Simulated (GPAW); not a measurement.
# Energy-loss spectra of GaN at finite momentum

What would EELS show for GaN at finite q?

Calculated with GPAW 26.7.0; DFT, PBE, plane-wave PAW (GPAW data sets), scalar-relativistic, RPA, finite momentum transfer.

**1. Set-up**

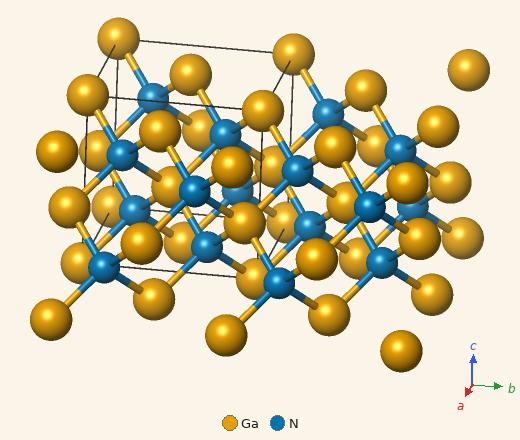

The starting structure, seen slightly off an axis (gallium orange, nitrogen blue). 2×2×1 cells are drawn. This picture shows the conventional cell, with its axes. Bonds to atoms that aren't drawn are left out. Some periodic images of atoms are drawn too.

**2. Ground state**

The self-consistent density comes first; it also tells whether there is a gap, which decides the occupations and the need for a Drude term.

This step: DFT, PBE, plane-wave PAW (GPAW data sets), scalar-relativistic, ground state (GPAW 26.7.0).

Input file gs.py:

```python
from ase import Atoms
from ase.dft.bandgap import bandgap
from gpaw import GPAW, PW, FermiDirac

atoms = Atoms(['Ga', 'N'],
              cell=[[0.000000000000, 2.253500607500, 2.253500607500],
                    [2.253500607500, 0.000000000000, 2.253500607500],
                    [2.253500607500, 2.253500607500, 0.000000000000]],
              scaled_positions=[[0.000000000000, 0.000000000000, 0.000000000000],
                                [0.250000000000, 0.250000000000, 0.250000000000]],
              pbc=[True, True, True])
atoms.calc = GPAW(mode=PW(500), xc='PBE', kpts={'size': (9, 9, 9), 'gamma': True},
                  occupations=FermiDirac(0.05), maxiter=150, txt='gs.txt')
print('energy (eV)', atoms.get_potential_energy())
print('Fermi level (eV)', atoms.calc.get_fermi_level())
print('valence electrons', atoms.calc.get_number_of_electrons())
print('gap (eV)', bandgap(atoms.calc, output=None)[0])
print('direct gap (eV)', bandgap(atoms.calc, direct=True, output=None)[0])
atoms.calc.write('gs.gpw')
```

The run is started by

```
OMP_NUM_THREADS=1 python gs.py
```

Numbers of over 12 decimals in the logs are rounded to 6 here.

What it wrote:

```text
__  _  _
 | _ |_)|_||  |
 |__||  | ||/\| - 26.7.0

Versions:
  Python: 3.12.14
  ASE:    3.29.0
  Numpy:  2.5.5
  Scipy:  1.18.1
  Libxc:  7.0.0

Input parameters:
  mode=PW(ecut=500.0),
  kpts=MonkhorstPack(size=(9, 9, 9), gamma=True),
  maxiter=150,
  occupations=Occupations(name='fermi-dirac', width=0.05, fixmagmom=False),
  xc=XC(name='PBE')

Diagonalizing LCAO Hamiltonian
Converting LCAO to pw mode

           N
[...]
|          1 |         6.454 |     2.000 |
|          2 |         6.454 |     2.000 |
[...]
|          6 |        16.806 |     0.000 |
|          7 |        16.806 |     0.000 |

Gap: 1.709 eV
Transition (v -> c):
  (s=0, k=0, n=3, [0.00, 0.00, 0.00]) -> (s=0, k=0, n=4, [0.00, 0.00, 0.00])
No difference between direct/indirect transitions

--- standard output ---
energy (eV) -11.491721
Fermi level (eV) 7.332939
valence electrons 8.0
gap (eV) 1.708825
direct gap (eV) 1.708825
[key lines of the parts left out:]
Converged in 8 steps
Free energy:     -11.491721
dipole moment: (-12.585783, -12.585783, -12.585783)  # |e|*Ang
```

Elapsed: 4.1 s, on 1 thread of Arm Neoverse V2, shared host; peak memory 0.12 GiB.

This step gave:

```
energy                 : -11.49 eV
Fermi energy           : 7.333 eV
gap on the k-mesh      : 1.709 eV
direct gap on the mesh : 1.709 eV
electrons              : 8
```

There is a gap, 1.71 eV on this mesh (points off the mesh can give less).

**3. Bands for the response**

At the fixed density, many empty bands are solved on the mesh of the response, since the spectrum sums over them.

This step: DFT, PBE, plane-wave PAW (GPAW data sets), scalar-relativistic, bands at fixed density (GPAW 26.7.0).

Input file nscf.py:

```python
from ase.dft.bandgap import bandgap
from gpaw import GPAW, FermiDirac

calc = GPAW('gs.gpw').fixed_density(kpts={'size': (13, 13, 13), 'gamma': True}, nbands=24, convergence={'bands': 18},
                                    occupations=FermiDirac(0.001), txt='nscf.txt')
print('gap (eV)', bandgap(calc, output=None)[0])
print('direct gap (eV)', bandgap(calc, direct=True, output=None)[0])
print('top band over the Fermi level (eV)', min(calc.get_eigenvalues(kpt=k)[17] for k in range(len(calc.get_ibz_k_points()))) - calc.get_fermi_level())
calc.write('full.gpw', mode='all')
```

The run is started by

```
OMP_NUM_THREADS=1 python nscf.py
```

What it wrote:

```text
Diagonalizing LCAO Hamiltonian
Converting LCAO to pw mode
convergence criteria:
- Maximum integral of absolute [eigenst]ate change: 4e-08 eV^2 / valence electron
maximum number of iterations: 150

SCF iterations
|iter     |      energy | eigst |  dens |
|iter:   1||             | +3.09 |       |
|iter:   2||             | +1.15 |       |
|iter:   3||             | -1.69 |       |
|iter:   4||             | -3.71 |       |
|iter:   5||             | -6.09 |       |
|iter:   6||             | -7.22 |       |
|iter:   7||             | -8.15c|       |
SCF steps: 7
  __  _  _
 | _ |_)|_||  |
 |__||  | ||/\| - 26.7.0

Versions:
  Python: 3.12.14
  ASE:    3.29.0
  Numpy:  2.5.5
  Scipy:  1.18.1
  Libxc:  7.0.0

Input parameters:
  mode=PW(ecut=500.0),
  convergence={'bands': 18},
  gpts=array([18, 18, 18]),
  kpts=MonkhorstPack(size=(13, 13, 13), gamma=True),
  maxiter=150,
  nbands=24,
  occupations=Occupations(name='fermi-dirac', width=0.001, fixmagmom=False),
  parallel={},
  xc=XC(name='PBE')

--- standard output ---
gap (eV) 1.708825
direct gap (eV) 1.708825
top band over the Fermi level (eV) 28.264770
```

The job ended after 15 s (1 thread; peak memory 0.16 GiB).

**4. Loss at finite momentum**

At finite momentum transfer the loss function −Im 1/ε shows plasmons and single-particle transitions.

This step: DFT, PBE, plane-wave PAW (GPAW data sets), scalar-relativistic, RPA, finite momentum transfer (GPAW 26.7.0).

Input file eels.py:

```python
import numpy as np
from gpaw.response.df import DielectricFunction

df = DielectricFunction('full.gpw', frequencies={'type': 'nonlinear', 'domega0': 0.03, 'omega2': 8},
                        ecut=60,
                        eta=0.1,
                        nbands=18,
                        txt='df.txt')
for i, q_c in enumerate([[0.0769230769, 0.0000000000, 0.0000000000], [0.2307692308, 0.0000000000, 0.0000000000], [0.4615384615, 0.0000000000, 0.0000000000]]):
    df.get_eels_spectrum(xc='RPA', q_c=np.array(q_c), filename=f'eels_{i}.csv')
```

The run is started by

```
OMP_NUM_THREADS=1 python eels.py
```

What it wrote:

```text
Using integrator: PointIntegrator
NonLinearFrequencyDescriptor(from 0.000 to 49.084 eV, 463 points)
Nonperiodic BCs:  [False False False]
Using integrator: PointIntegrator
NonLinearFrequencyDescriptor(from 0.000 to 49.084 eV, 463 points)
Nonperiodic BCs:  [False False False]

Calculating chi0 body with:
    Ground state adapter containing:
    Number of spins: 1
    Number of kpoints: 2197
    Number of irreducible kpoints: 84
    Number of completely occupied states: 4
    Number of partially occupied states: 4

    Linear response parametrization:
    q_c: [0.0769230769, 0.0, 0.0]
    Number of frequency points: 463
    Planewave cutoff: 60.0
    Number of bands: 18
    Number of planewaves: 24
    Broadening (eta): 0.1

Integrating chi0 body.

Symmetries of q_c:
    Direct symmetries (Uq -> q): 6
    Indirect symmetries (TUq -> q): 0
In total 6 allowed symmetries.

455 groups of equivalent kpoints. 79.289941% reduction.

Integral kind: spectral function
```

The job ended after 14 s (1 thread; peak memory 0.2 GiB).

This step gave:

```
centre of weight of the strongest loss peak in the window : 21.27 eV
```

The loss function −Im 1/ε(q,E) has structure finer than the step of the table below, so its rows give means over 2 eV, whole bins alone (the curve runs from 0 to 28.2 eV). Peaks (eV: height): q = 0.19 Å⁻¹ 19.8: 2.64, 21.5: 3.06; q = 0.56 Å⁻¹ 19.8: 1.97, 22.3: 2.34; q = 1.11 Å⁻¹ 22.4: 1.26, 26.8: 1.23.

The momentum lies along (-0.58, 0.58, 0.58); shown as far as the bands summed reach, 28 eV. The loss function −Im 1/ε(q,E) by energy loss; means over each step:

```
energy loss (eV)  q = 0.19 Å⁻¹  q = 0.56 Å⁻¹  q = 1.11 Å⁻¹
               2        0.0130       0.00164        6.6e-4
               4        0.0428        0.0196       0.00281
               6        0.0701        0.0577        0.0145
               8         0.163         0.103        0.0452
              10         0.202         0.192         0.112
              12         0.195         0.211         0.211
              14         0.291         0.296         0.250
              16         0.578         0.633         0.576
              18          1.09         0.953         0.630
              20          2.35          1.65         0.761
              22          2.59          2.02          1.02
              24          1.64          1.74          1.00
              26          1.04          1.25          1.12
```

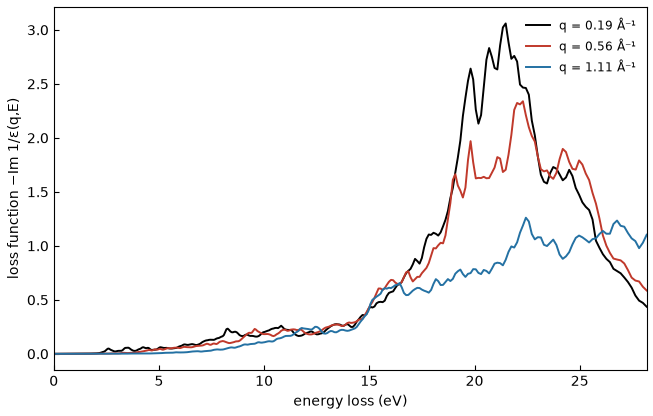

Loss function −Im 1/ε(q,E) against energy loss.

**5. Outcome**

```
centre of weight of the strongest loss peak in the window (loss at finite momentum, q = 0.19 per Å) : 21.3 eV
```

**Reading.** At q = 0.19 Å⁻¹ the loss function has distinct maxima near 19.8 eV, 20.7 eV, 21.4 eV and 23.8 eV. Heights and fine structure depend on the k-mesh and the broadening typed. The window ends at 28 eV, and stronger loss can lie above it. Excitons are missing, and the PBE gap sets the onset of loss too low as a rule. Besides steps told in other documents, this task had 1 run with a known fault of program or setting; those not told in a step above aren't shown.

[Machine, clock and banner lines and Python warnings are left out of the logs.]

[Logs are printed without paths, hosts, clocks, repeated set-up lines and the standing remarks that a program may print on its own settings, such as how far it seeks lower states.]

[Hosts, paths, dates, database ids (printed as entryN), source tags and the programs' standing remarks are cut or masked in the printed files.]
